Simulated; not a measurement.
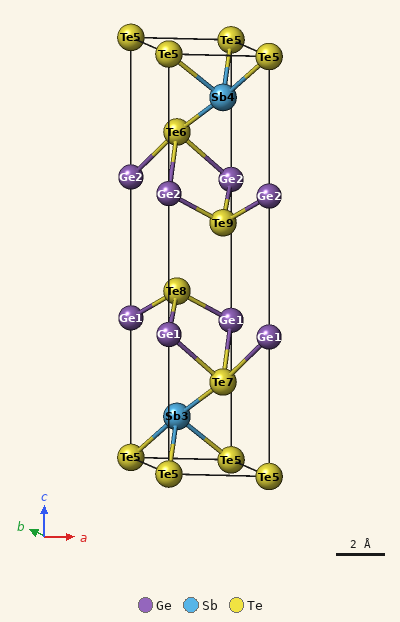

Figure 1. The input geometry (ball-and-stick view of the cell of the calculation, seen slightly off an axis; atoms are numbered from 1 in the order of the input). An atom can appear more than once, as a periodic image. Near neighbours in the periodic cell (some may lie outside the picture): Ge has 6 Te at 2.84 to 3.30 Å; Sb has 6 Te at 3.02 to 3.19 Å; Te has 6 Sb at 3.19 Å; Te has 3 Ge at 3.30 Å and 3 Sb at 3.02 Å; Te has 3 Ge at 2.84 Å.

## Single-point calculation, with input and output: Ge2Sb2Te5

- system: Ge2Sb2Te5 (P-3m1, 9 atoms in the cell)
- method: DFT PBE, scalar-relativistic, plane waves, PAW, no spin polarisation

The structure derives from a Materials Project entry. Figures and captions count atoms from 1; the log counts them from 0 in places.

The input
```yaml
crystal:
  lattice:
    - [4.2648321257, 0.0, 0.0]
    - [-2.1324160628, 3.6934529637, 0.0]
    - [0.0, 0.0, 17.999105]
  atoms:
    - { symbol: Ge, position: [0.0, 0.0, 0.332252] }
    - { symbol: Ge, position: [0.0, 0.0, 0.667748] }
    - { symbol: Sb, position: [0.33333333, 0.66666667, 0.112658] }
    - { symbol: Sb, position: [0.66666667, 0.33333333, 0.887342] }
    - { symbol: Te, position: [0.0, 0.0, 0.0] }
    - { symbol: Te, position: [0.33333333, 0.66666667, 0.790108] }
    - { symbol: Te, position: [0.66666667, 0.33333333, 0.209892] }
    - { symbol: Te, position: [0.33333333, 0.66666667, 0.411045] }
    - { symbol: Te, position: [0.66666667, 0.33333333, 0.588955] }
basis:
  ecutwfc: 420
kpoints:
  mp_grid: { grid: [6, 6, 1] }
hamiltonian:
  xc: pbe
scf:
  occupations: { method: gaussian, width: 0.1 }
output:
  forces: true
  stress: true
  eigenvalues: true
```

Command:
```bash
dft run input.yaml --threads 2 --pin off --max-ram 5120MiB --backend cpu --events-out ev --progress --plain --runs-dir out
```

What the program printed
```
Engine: dft, x86_64-unknown-linux-gnu
Pseudopotentials: kind: paw
Pseudopotential: Ge, paw, valence charge 14, recommended cutoff 420 eV (normal), Ge.paw
Pseudopotential: Sb, paw, valence charge 15, recommended cutoff 420 eV (normal), Sb.paw
Pseudopotential: Te, paw, valence charge 16, recommended cutoff 420 eV (normal), Te.paw
Functional definition: PBE
  parameter kappa = 0.804
  parameter beta = 0.06672455060314922
  exchange = pbe_x(kappa = kappa, mu = beta*pi^2/3)
  correlation = pbe_c(beta = beta)
Crystal: 9 atoms, lattice volume = 283.521 Å³
Basis set: ecut = 420 eV, 5539 PW (Γ), exchange–correlation on 60×60×250 points (8 copies of the dense FFT grid, shifted against one another)
Bands: 83, of which v1, the nominal top of the filled ones, is band 69 counted from 1 (68 counted from 0)
Symmetry: 12 space group operations
Space group: P-3m1 (ITA 164), of the structure as read, at distance tolerance 6.6e-5 Å
k-points: 7 of 36
Non-local potential: Ge, projectors of the file, l = 0: 2, l = 1: 2, l = 2: 3, l = 3: 1
Non-local potential: Sb, projectors of the file, l = 0: 2, l = 1: 2, l = 2: 2, l = 3: 2
Non-local potential: Te, projectors of the file, l = 0: 2, l = 1: 2, l = 2: 2, l = 3: 2
PAW form: soft (Blöchl's): semilocal exchange-correlation on the pseudo side does not see the compensation charge
PAW one-centre angular grid: Ge, 590 points (default); XC on 64 Gauss nodes
PAW one-centre angular grid: Sb, 590 points (default); XC on 64 Gauss nodes
PAW one-centre angular grid: Te, 590 points (default); XC on 64 Gauss nodes
Initial density: superposition of atomic densities (neutral atoms: chi_scale 0, normalization atom), corrected by the library's trained network
Initial wavefunctions: pseudopotential atomic-orbital guess
Functional: x = pbe(κ = 0.804, μ = 0.2195149727645171), c = pbe(β = 0.06672455060314922)
SCF iter   1: F=—  HF=-56459.607757 eV  |F-HF|=—  |Δ(HF+E_count)|=         —  Δρ=2.31e-3  dr2=1.51e-1  ethr=1.77e-3  ⟨swp⟩=7.6  Hψ=2294  notcnv=0  defer=1
preconditioner: auto → LDOS  [insulator: Δε(μ)=0.205 eV  Ē_g=8.157 eV  σ=0.100 eV  W_gap=0.85  n_scr=66 (ndim 8)  ℏωp=15.3 eV  f_vac=0.024  D(μ)=0.48/eV (n_scr^D=2)  ε∞_Penn≈4.5  β→1.0]
SCF iter   2: F=—  HF=-56459.606572 eV  |F-HF|=—  |Δ(HF+E_count)|=   1.18e-3  Δρ=2.24e-3  dr2=2.38e-1  ethr=1.09e-4  ⟨swp⟩=2.3  Hψ=874  notcnv=0  defer=35
SCF iter   3: F=—  HF=-56459.588441 eV  |F-HF|=—  |Δ(HF+E_count)|=   1.81e-2  Δρ=5.26e-4  dr2=5.40e-3  ethr=1.09e-4  ⟨swp⟩=2.0  Hψ=662  notcnv=0  defer=35
SCF iter   4: F=—  HF=-56459.587984 eV  |F-HF|=—  |Δ(HF+E_count)|=   4.56e-4  Δρ=1.27e-4  dr2=2.07e-4  ethr=3.92e-6  ⟨swp⟩=2.0  Hψ=663  notcnv=0  defer=23
automatic band count: iteration 4 solves 81 bands in place of 83: the levels show a gap, and the empty bands left out lie too high to hold charge; the band table lists the bands solved (type scf.n_extra_bands for more)
SCF iter   5: F=—  HF=-56459.587949 eV  |F-HF|=—  |Δ(HF+E_count)|=   3.59e-5  Δρ=5.41e-5  dr2=4.80e-5  ethr=1.50e-7  ⟨swp⟩=2.0  Hψ=924  notcnv=0  defer=23
SCF iter   6: F=—  HF=-56459.587724 eV  |F-HF|=—  |Δ(HF+E_count)|=   2.25e-4  Δρ=1.67e-5  dr2=6.64e-6  ethr=3.48e-8  ⟨swp⟩=2.0  Hψ=652  notcnv=0  defer=1
SCF iter   7: F=—  HF=-56459.587723 eV  |F-HF|=—  |Δ(HF+E_count)|=   3.94e-7  Δρ=5.78e-6  dr2=1.38e-7  ethr=4.81e-9  ⟨swp⟩=2.0  Hψ=599  notcnv=0  defer=1
SCF iter   8: F=-56459.587724 eV  HF=-56459.587724 eV  |F-HF|=1.18e-9  |Δ(HF+E_count)|=   3.16e-8  Δρ=2.03e-6  dr2=1.32e-8  ethr=7.25e-11  ⟨swp⟩=10.6  Hψ=2465  notcnv=0
SCF 1 converged in 8 iterations: F = -56459.587724 eV  dr2 = 1.32e-8
  greatest PAW one-centre occupation: 0.998 electrons in one spin orbital (limit 2), on the Ge atom at site 1 (counted from 0), in its partial waves of l = 2
```

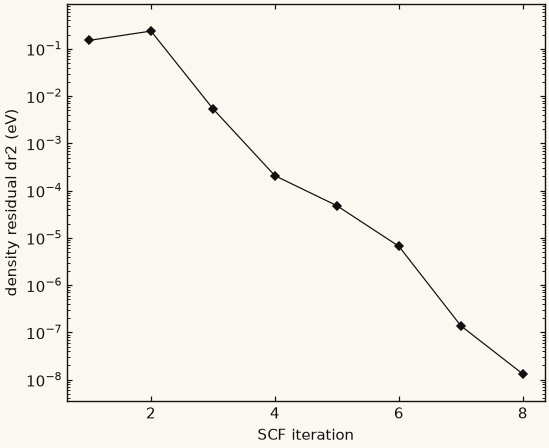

Figure 2. Convergence of the self-consistent field: density residual dr2 against the SCF iteration. The residual falls almost steadily, with no more than small rises.

```
SCF converged after 8 iterations
Free energy (F): -56459.587724 eV
Harris-Foulkes:  -56459.587724 eV  (|F-HF|=1.18e-9)
Internal energy: -56459.582650 eV  (E = F + TS)
E sigma→0 (E₀):  -56459.585187 eV
Entropy (-TS):   -0.005074 eV (-0.564 meV/atom)
Fermi energy:    8.853851 eV
--- Per-component energies (eV) ---
  E_band       = -2007.385968
  E_kinetic    = 1529.721950
  E_local      = -14969.533021  (includes V_loc(G=0)·N_el)
  E_nonlocal   = -0.628512
  E_hartree    = 7881.638777
  E_xc         = -1046.598843
  E_vxc        = -837.856483  (∫ρ·V_xc dr)
  E_paw        = -36489.944259  (= ΣΔE_a)
  E_vpaw       = -3492.370142  (= ΣTr[D̂ρ^β])
  E_aug_tail   = -0.000318  (compensation charges beyond the density's cutoff)
  E_ewald      = -13364.238424
  E_smearing   = -0.005074  (= −TS)
  E_closure    = 0.000000  (closes the sum)
  Σ components = -56459.587724   (vs F -56459.587724, Δ=0.00e0)
--- Forces (eV/Å), atoms counted from 1 ---
  atom   1  Ge    -0.00000000     0.00000000     0.05648039
  atom   2  Ge     0.00000000    -0.00000000    -0.05648039
  atom   3  Sb    -0.00000000     0.00000000     0.05233573
  atom   4  Sb     0.00000000    -0.00000000    -0.05233573
  atom   5  Te     0.00000000    -0.00000000     0.00000000
  atom   6  Te     0.00000000     0.00000000     0.06877414
  atom   7  Te    -0.00000000    -0.00000000    -0.06877414
  atom   8  Te     0.00000000    -0.00000000    -0.03159105
  atom   9  Te     0.00000000     0.00000000     0.03159105
  max |Σ_I F_I| component: 5.78e-18 eV/Å
--- Stress (GPa, compression-positive) ---
       -0.018613       0.000000      -0.000000
        0.000000      -0.018613      -0.000000
       -0.000000      -0.000000      -0.151239
  P = ⅓ Tr σ = -0.0628 GPa (-0.628 kbar)
--- Band table (eV; the first three rows and the last of 7) ---
  k-point 0: bands = ["-28.6067", "-28.6067", "-28.6067", "-28.6067", "-28.6056", "-28.6056", "-28.6051", "-28.6051", "-28.6051", "-28.6051", "-28.3684", "-28.3560", "-28.3560", "-28.3164", "-28.3164", "-28.0742", "-28.0742", "-28.0742", "-28.0742", "-28.0421", "-28.0421", "-28.0408", "-28.0408", "-28.0306", "-28.0304", "-21.1128", "-21.1128", "-21.1125", "-21.1125", "-21.1071", "-21.1068", "-21.1052", "-21.1052", "-21.1051", "-21.1051", "-16.0426", "-16.0426", "-16.0426", "-16.0426", "-16.0306", "-16.0306", "-16.0306", "-16.0306", "-16.0260", "-16.0260", "-4.6150", "-4.2348", "-3.6121", "-3.1778", "-2.9852", "-0.4599", "0.7173", "2.2731", "2.3714", "5.9340", "6.5254", "6.5254", "6.6691", "6.6691", "6.7107", "7.2187", "7.2187", "7.2508", "7.2508", "7.4118", "7.4118", "7.5134", "7.6689", "8.6922", "8.9201", "8.9201", "9.0187", "9.8241", "9.8241", "9.8858", "10.6199", "10.7031", "10.7031", "10.9162", "11.0979", "11.0979"]
  k-point 1: bands = ["-28.6068", "-28.6068", "-28.6066", "-28.6066", "-28.6055", "-28.6055", "-28.6050", "-28.6050", "-28.6048", "-28.6048", "-28.3681", "-28.3561", "-28.3560", "-28.3164", "-28.3160", "-28.0743", "-28.0741", "-28.0738", "-28.0737", "-28.0422", "-28.0422", "-28.0410", "-28.0408", "-28.0303", "-28.0302", "-21.1130", "-21.1127", "-21.1116", "-21.1113", "-21.1066", "-21.1062", "-21.1060", "-21.1057", "-21.1056", "-21.1051", "-16.0431", "-16.0431", "-16.0420", "-16.0420", "-16.0310", "-16.0310", "-16.0306", "-16.0306", "-16.0256", "-16.0256", "-4.3673", "-4.0032", "-3.3950", "-2.9736", "-2.8359", "-0.4260", "0.5953", "1.8778", "2.0497", "4.8793", "5.3815", "5.5284", "5.8928", "5.8989", "6.0034", "6.2248", "6.8593", "6.8979", "6.9936", "7.2055", "7.4397", "7.7921", "7.8980", "8.7432", "9.0748", "9.2436", "9.6222", "10.2004", "10.2220", "10.5646", "10.7260", "11.2165", "11.2242", "11.4791", "11.7242", "11.8200"]
  k-point 2: bands = ["-28.6070", "-28.6069", "-28.6064", "-28.6064", "-28.6055", "-28.6055", "-28.6046", "-28.6046", "-28.6042", "-28.6042", "-28.3677", "-28.3564", "-28.3561", "-28.3164", "-28.3151", "-28.0743", "-28.0741", "-28.0730", "-28.0728", "-28.0424", "-28.0423", "-28.0414", "-28.0408", "-28.0298", "-28.0297", "-21.1137", "-21.1134", "-21.1091", "-21.1089", "-21.1078", "-21.1072", "-21.1061", "-21.1052", "-21.1050", "-21.1047", "-16.0440", "-16.0440", "-16.0408", "-16.0408", "-16.0317", "-16.0317", "-16.0307", "-16.0307", "-16.0248", "-16.0248", "-3.6744", "-3.3865", "-2.8414", "-2.5369", "-2.4634", "-0.6396", "-0.0702", "1.0826", "1.1942", "3.4348", "4.1802", "4.6887", "5.0185", "5.1997", "5.6219", "5.6794", "6.2105", "6.2188", "6.6014", "6.6119", "6.7587", "7.1760", "7.5874", "8.0215", "9.2058", "9.4489", "9.8626", "10.1941", "10.6333", "10.9210", "10.9844", "11.4440", "11.8132", "11.8172", "12.3072", "12.9404"]
  k-point 6: bands = ["-28.6067", "-28.6067", "-28.6067", "-28.6067", "-28.6047", "-28.6047", "-28.6044", "-28.6044", "-28.6044", "-28.6044", "-28.3674", "-28.3564", "-28.3564", "-28.3154", "-28.3154", "-28.0735", "-28.0731", "-28.0731", "-28.0731", "-28.0428", "-28.0419", "-28.0419", "-28.0409", "-28.0294", "-28.0294", "-21.1110", "-21.1110", "-21.1101", "-21.1099", "-21.1075", "-21.1073", "-21.1073", "-21.1066", "-21.1042", "-21.1042", "-16.0435", "-16.0435", "-16.0411", "-16.0411", "-16.0315", "-16.0315", "-16.0315", "-16.0315", "-16.0243", "-16.0243", "-2.6313", "-2.6313", "-2.4495", "-2.0299", "-2.0299", "-1.0927", "-1.0927", "0.3631", "0.3954", "3.4348", "3.7379", "3.7379", "4.2156", "4.3154", "4.3154", "5.4633", "5.4633", "5.6771", "5.9887", "5.9887", "6.5840", "7.4979", "7.4979", "7.7819", "9.5096", "9.5096", "9.5510", "11.3578", "11.4596", "11.4596", "12.0407", "12.0407", "12.3032", "13.2448", "13.2686", "13.2686"]
```

Results in brief

```csv
quantity,value
outcome,converged
space group (tolerance 0.01 Å),P-3m1 (164)
electrons treated,138
free energy,−56459.5877 eV
Fermi energy,8.854 eV
gap on the k-point mesh,0.18 eV
pressure,−0.06 GPa
largest force (length of the vector),0.069 eV/Å
hardware,"2 threads of Intel Xeon (Granite Rapids), 192 GiB of memory available, shared host"
wall time,2.7 s (CPU time 5 s)
peak memory,0.74 GiB
```
